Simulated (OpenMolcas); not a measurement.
**Multiconfigurational calculation for Tm²⁺**

- system: Tm²⁺, among 6 point charges of −1 e at 2.65 Å, trigonal antiprism (D3d), axial distortion 0.98, whose field is part of the energies.
- method: state-averaged SS-CASPT2, IPEA shift 0.25, imaginary shift 0.1 hartree, closed shells 5s 5p correlated, active space 13 electrons in the shell 4f, basis ANO-RCC-VDZP, DKH2 scalar Hamiltonian, spin-orbit coupling by RASSI with atomic mean-field integrals (OpenMolcas)

**The program's output (extracts)**
```
--- CASPT2 ---
Orbital specifications:
      -----------------------

      Symmetry species                           1   2
                                                ag  au
      Frozen orbitals                           14   9
      Inactive orbitals                          1   3
      Active orbitals                            0   7
      Secondary orbitals                        21  13
      Deleted orbitals                           0   0
      Number of basis functions                 36  32
Type of calculation                        SS-CASPT2
      Fock operator                              state-specific
      IPEA shift                                 0.25
      Real shift                                 0.00
      Imaginary shift                            0.10
      The input orbitals will be transformed to quasi-canonical
Reference energy:      -13556.4949356479
      E2 (Non-variational):      -1.0161161008
      Shift correction:          -0.0003247091
      E2 (Variational):          -1.0164408099
      Total energy:          -13557.5113764578
      Residual norm:              0.0000008879
      Reference weight:           0.86296
      Contributions to the CASPT2 correlation energy
      Active & Virtual Only:         -0.5625904383
      One Inactive Excited:          -0.3086950205
      Two Inactive Excited:          -0.1448306420
Reference energy:      -13556.4949356474
      E2 (Non-variational):      -1.0161218210
      Shift correction:          -0.0003255130
      E2 (Variational):          -1.0164473340
      Total energy:          -13557.5113829814
      Residual norm:              0.0000009282
      Reference weight:           0.86295
      Contributions to the CASPT2 correlation energy
      Active & Virtual Only:         -0.5625928710
      One Inactive Excited:          -0.3086951518
      Two Inactive Excited:          -0.1448337982
::    CASPT2 Root  1     Total energy: -13557.51137646
::    CASPT2 Root  2     Total energy: -13557.51138298
::    CASPT2 Root  3     Total energy: -13557.51112728
::    CASPT2 Root  4     Total energy: -13557.51100890
::    CASPT2 Root  5     Total energy: -13557.51101867
::    CASPT2 Root  6     Total energy: -13557.51045910
::    CASPT2 Root  7     Total energy: -13557.50990885
```

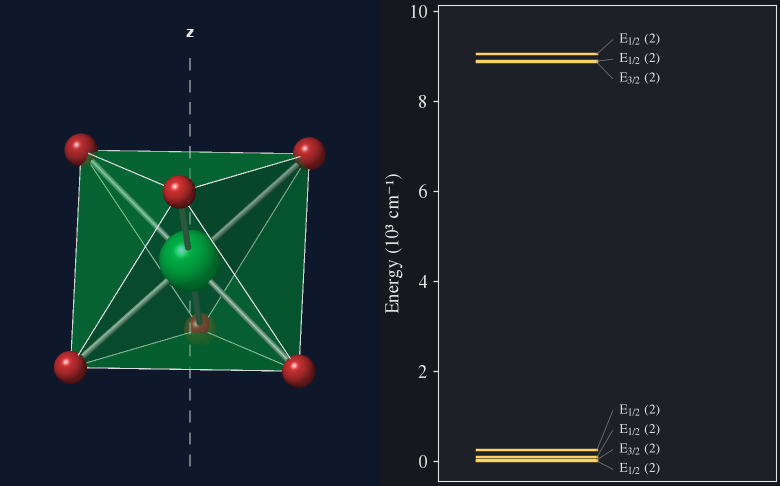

*Tm²⁺ (4f¹³) among 6 point charges of −1 e at 2.65 Å, arranged as: trigonal antiprism (D3d), axial distortion 0.98, with its levels. Labels give the representation in O, Td, D4 or D3 as the site allows (double group for half-integer spin) where it could be assigned and, in brackets, the degeneracy; spin-free states, where drawn, share the zero of the spin-orbit levels.*

The ground level is E₁/₂, a Kramers doublet, 100 % from states of spin multiplicity 2, effective J = 3.50, with |mJ| = 5/2 the largest share (64 %). Its principal g values are 2.30, 2.30 and 3.08. The next level lies at 29 cm⁻¹ (E₃/₂). The lowest J multiplet spreads over 240 cm⁻¹.

**Input file**
```
&GATEWAY
Coord
1

Tm 0.0 0.0 0.0
Basis=ANO-RCC-VDZP
Group=XYZ
NoMove
AngMom=0.0 0.0 0.0
AMFI
XField
3 Angstrom 0
0.000000 2.134091 1.571037 -1.000000
1.848177 -1.067045 1.571037 -1.000000
1.848177 1.067045 -1.571037 -1.000000
&SEWARD
&RASSCF
FileOrb=start.orb
Symmetry=2
Spin=2
nActEl=13 0 0
Inactive=15 12
Ras2=0 7
CIRoot=7 7 1
SDav=7
CIMx=300
Iter=120 100
PrWF=0.3
OrbListing=Nothing
MaxOrb=0
>>> COPY $Project.JobIph JOB001
&RASSI
NrOfJobIphs=1 7
1 2 3 4 5 6 7
IphNames
JOB001
EJob
SpinOrbit
DIPRint=1.0
SOCoupling=1000.0
Subsets=2
Property=9
'ANGMOM' 1 'ANGMOM' 2 'ANGMOM' 3 'MLTPL  1' 1 'MLTPL  1' 2 'MLTPL  1' 3
'AMFI' 1 'AMFI' 2 'AMFI' 3
SOProperty=3
'ANGMOM' 1 'ANGMOM' 2 'ANGMOM' 3
>>> COPY JOB001 $Project.JobIph
&CASPT2
Multistate=7 1 2 3 4 5 6 7
NoMult
Frozen=14 9
IPEA=0.25
Imaginary=0.1
MaxIter=60
WThr=0.0 0.3 0.05
PrWF=0.5
NoMix
```

The file start.orb holds starting orbitals from an earlier step. A driver script formed the levels outside the program, from RASSI's spin-orbit matrix and the CASPT2 energies (for multi-state variants, the effective Hamiltonian), averaged over the components of each term or state. The log and the time are those of the CASPT2 step.

Command:
```bash
OMP_NUM_THREADS=1 MOLCAS_MEM=2252 MOLCAS_PROJECT=a pymolcas a.inp > a.log  # once for each step of the input, in one work folder
```

**Key numbers**

```
                                 quantity                      value
                                  outcome                  converged
      energy of the lowest spin-free term       −13557.51138 hartree
    energy of the lowest spin-orbit level       −13557.52856 hartree
                CASPT2 correlation energy            −1.0164 hartree
largest spread among components of a term                   2.1 cm⁻¹
                  lowest reference weight                      0.863
                                 hardware  1 CPU thread, shared host
                                wall time                      2.3 s
```

**Notes**

To bear in mind: point charges have no covalency.
